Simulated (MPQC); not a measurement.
# N2 (nitrogen), step by step

We compute a geometry optimisation (HF/6-311G), then vibrational wavenumbers (HF/6-311G), then the energy (MP2/cc-pVQZ) of N2 (nitrogen). 

Program for the calculation: MPQC 2.3.1.

11 further runs of the same task are left out: 7 that didn't finish, 4 set aside as unsound or not needed.

**The experiment to reproduce.**

From Huber and Herzberg, Constants of Diatomic Molecules, for the gas: harmonic wavenumber 2358.57 cm⁻¹.

The results are compared with them further down.

### Step 1. The molecule

The species is N2 (2 atoms), meant as a singlet with charge 0. SMILES: `N#N`. The shape is that of a PBE0-D4/def2-TZVP optimisation. The run starts from this shape.

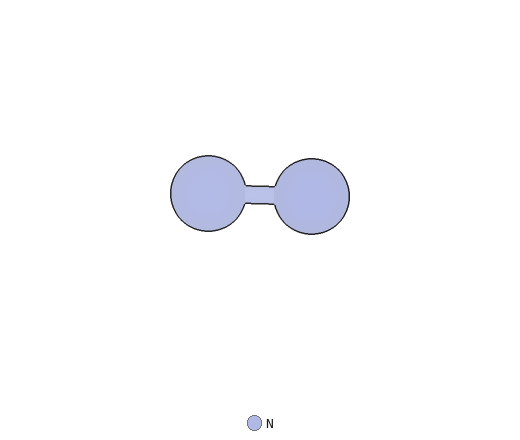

Viewed from a chosen angle; nitrogen light blue.

### Step 2. A geometry optimisation at HF/6-311G (Cartesian functions, hessian update BFGS) (run 1)

The input, input.in:

```
% emacs should use -*- KeyVal -*- mode
molecule<Molecule>: (
    symmetry = c1
    unit = bohr
    { atoms geometry } = {
        N  [ 0.87966751    -0.28402584     0.45315632 ]
        N  [ -0.87966751     0.28402584    -0.45315632 ]
    }
)
basis<GaussianBasisSet>: (
    name = "6-311G"
    molecule = $:molecule
    puream = no
)
mpqc: (
    checkpoint = no
    savestate = no
    restart = no
    do_energy = yes
    do_gradient = no
    optimize = yes
    coor<CartMolecularCoor>: (
        molecule = $:molecule
    )
    mole<CLHF>: (
        molecule = $:molecule
        basis = $:basis
        total_charge = 0
        memory = 1000000000
        print_evals = yes
        print_npa = yes
        maxiter = 60
        guess_wavefunction<CLHF>: (
            molecule = $:molecule
            total_charge = 0
            memory = 1000000000
            value_accuracy = 1e-3
            basis<GaussianBasisSet>: (
                name = "STO-3G"
                molecule = $:molecule
            )
        )
        coor = $..:coor
    )
    opt<QNewtonOpt>: (
        function = $..:mole
        max_iterations = 40
        update<BFGSUpdate>: ()
        convergence<MolEnergyConvergence>: (
            cartesian = yes
            energy = $..:..:mole
        )
    )
)
```

Run with:

```bash
$ mpqc input.in > input.out
```

Standard output, shortened:

```text
MPQC: Massively Parallel Quantum Chemistry
[...]
      CLSCF::init: total charge = 0
[...]
      nbasis = 10
[...]
      iter     1 energy = -107.3542923170 delta = 6.15424e-01
[...]
    symmetry = c1
[...]
  LUMO is     8   A =   0.155302
  total scf energy = -108.8945885273
[...]
  Total Gradient:
       1   N   0.0000672676  -0.0000217193   0.0000346526
       2   N  -0.0000672676   0.0000217193  -0.0000346526
  Max Gradient     :   0.0000672676   0.0001000000  yes
  Max Displacement :   0.0000187662   0.0001000000  yes
  Gradient*Displace:   0.0000000035   0.0001000000  yes
[...]
  Value of the MolecularEnergy: -108.8945885273
[...]
```

Run time: 0.64 s. Hardware: 1 thread of Intel Xeon at 2.50GHz (Skylake/Cascade Lake), shared host.

The path in brief:

```csv
step,energy from the first frame kept (eV),largest force (eV/Å)
0,0.0000,0.6089
1,-0.0007,0.3488
2,-0.0011,0.0040
```

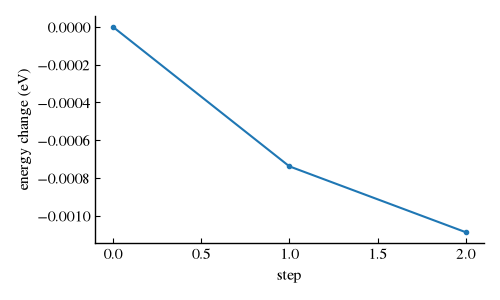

Energy along the run.

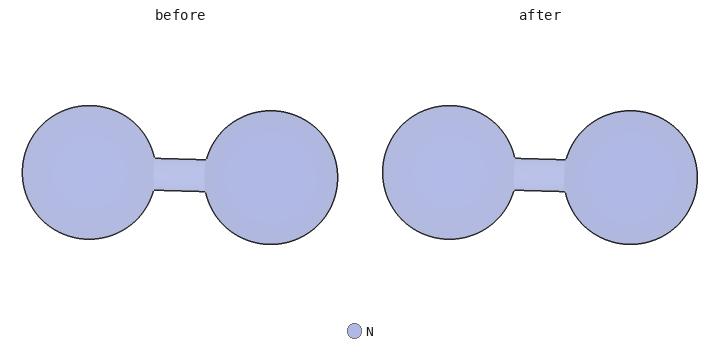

Before and after, at one scale.

After the run. Bond lengths: N1–N2 1.086 Å.

### Step 3. The harmonic vibrations at HF/6-311G (Cartesian functions) (run 2)

The input, mol.in:

```
% N2
molecule<Molecule>: (
  symmetry = c1
  unit = bohr
  { atoms geometry } = {
    N  [ 0.87681213    -0.28310365     0.45168612 ]
    N  [ -0.87681213     0.28310365    -0.45168612 ]
  }
)
basis<GaussianBasisSet>: (
  name = "6-311G"
  molecule = $:molecule
  puream = no
)
mpqc: (
  checkpoint = no
  savestate = no
  restart = no
  do_energy = yes
  do_gradient = no
  optimize = no
  mole<CLHF>: (
    molecule = $:molecule
    basis = $:basis
    total_charge = 0
    memory = 1000000000
    print_evals = yes
    print_npa = yes
    maxiter = 60
    guess_wavefunction<CLHF>: (
      molecule = $:molecule
      total_charge = 0
      memory = 1000000000
      value_accuracy = 1e-3
      basis<GaussianBasisSet>: (
        name = "STO-3G"
        molecule = $:molecule
      )
    )
    hessian<FinDispMolecularHessian>: (
      checkpoint = no
      restart = no
    )
  )
  freq<MolecularFrequencies>: (
    molecule = $:molecule
  )
)
```

Run with:

```bash
$ mpqc -o mol.out mol.in
```

Standard output, shortened:

```text
MPQC: Massively Parallel Quantum Chemistry
[...]
      CLSCF::init: total charge = 0
[...]
      nbasis = 10
[...]
      iter     1 energy = -107.3545400576 delta = 6.15257e-01
[...]
Value of the MolecularEnergy: -108.8945885272
[...]
  Total Gradient:
       1   N   0.0210621962  -0.0068005271   0.0108501027
       2   N  -0.0210621962   0.0068005271  -0.0108501027
  The external rank is 5
  Frequencies (cm-1; negative is imaginary):
  A
     1  2592.62
  THERMODYNAMIC ANALYSIS:
  Contributions to the nonelectronic enthalpy at 298.15 K:
                     kJ/mol       kcal/mol
    E0vib        =   15.5073       3.7063
    Evib(T)      =    0.0001       0.0000
    Erot(T)      =    2.4790       0.5925
    Etrans(T)    =    3.7185       0.8887
    PV(T)        =    2.4790       0.5925
    Total nonelectronic enthalpy:
    H_nonel(T)   =   24.1838       5.7801
  Contributions to the entropy at 298.15 K and 1.0 atm:
                     J/(mol*K)    cal/(mol*K)
    S_trans(T,P) =  150.3078      35.9244
[...]
      symmetry = c1
[...]
  LUMO is     8   A =   0.155301
  total scf energy = -108.8945885273
[...]
```

It took 0.85 s on 1 thread of Intel Xeon at 2.50GHz (Skylake/Cascade Lake), shared host.

### Step 4. A single-point energy at MP2/cc-pVQZ (run 3)

The input, run.in:

```
molecule<Molecule>: (
  symmetry = c1
  unit = bohr
  { atoms geometry } = {
    N  [ 0.87681213 -0.28310365 0.45168612 ]
    N  [ -0.87681213 0.28310365 -0.45168612 ]
  }
)
basis<GaussianBasisSet>: (
  name = "cc-pVQZ"
  molecule = $:molecule
)
mpqc: (
  checkpoint = no
  savestate = no
  restart = no
  do_energy = yes
  do_gradient = no
  optimize = no
  mole<MBPT2>: (
    molecule = $:molecule
    basis = $:basis
    memory = 1000000000
    method = mp
    nfzc = 2
    reference<CLHF>: (
      molecule = $:molecule
      basis = $:basis
      total_charge = 0
      memory = 1000000000
      print_evals = yes
      maxiter = 60
      guess_wavefunction<CLHF>: (
        molecule = $:molecule
        total_charge = 0
        memory = 1000000000
        value_accuracy = 1e-3
        basis<GaussianBasisSet>: (
          name = "STO-3G"
          molecule = $:molecule
        )
      )
    )
  )
)
```

Run with:

```bash
$ mpqc run.in > run.out
```

Standard output, shortened:

```text
MPQC: Massively Parallel Quantum Chemistry
[...]
      CLSCF::init: total charge = 0
[...]
      nbasis = 10
[...]
      iter     1 energy = -107.3545400576 delta = 6.15257e-01
[...]
  LUMO is     8   A =   0.159291
  total scf energy = -108.9930629560
[...]
  MP2 correlation energy [au]:         -0.395695204654
  MP2 energy [au]:                   -109.388758160645
Value of the MolecularEnergy: -109.3887581606
[...]
        symmetry = c1
[...]
```

Wall time 44 s (1 thread of Intel Xeon at 2.50GHz (Skylake/Cascade Lake), shared host); peak memory 0.5 GiB.

### Step 5. Results

```
                                                       quantity          value
                      run 1, HF/6-311G: total energy at the end  -108.89459 Eh
                                  run 1, HF/6-311G: HOMO energy      -17.07 eV
                                  run 1, HF/6-311G: LUMO energy        4.23 eV
                                run 1, HF/6-311G: HOMO–LUMO gap       21.29 eV
                                  run 1, HF/6-311G: bond length        1.086 Å
                          run 2, HF/6-311G: harmonic wavenumber      2593 cm⁻¹
                            run 2, HF/6-311G: zero-point energy    15.5 kJ/mol
                               run 3, MP2/cc-pVQZ: total energy  -109.38876 Eh
        run 3, MP2/cc-pVQZ: HOMO energy (Hartree–Fock orbitals)      -16.82 eV
        run 3, MP2/cc-pVQZ: LUMO energy (Hartree–Fock orbitals)        4.33 eV
      run 3, MP2/cc-pVQZ: HOMO–LUMO gap (Hartree–Fock orbitals)       21.16 eV
run 3, MP2/cc-pVQZ: correlation energy (2 core orbitals frozen)     -395.7 mEh
```

In words: The program (run 2, HF/6-311G) took a symmetry number of 1 where this shape has 2, so the entropy in its output is too high by R ln(2/1) = 1.38 cal/(mol K). The optimisation (run 1, HF/6-311G) took 2 steps and changed the energy by -0.001 eV. The one mode (run 2, HF/6-311G) is real, so the shape is a minimum at this level. At HF/6-311G: Experiment gives 2359 cm⁻¹ for the harmonic wavenumber (Huber and Herzberg, Constants of Diatomic Molecules), so the computed value is 234 cm⁻¹ (10 %) too high.
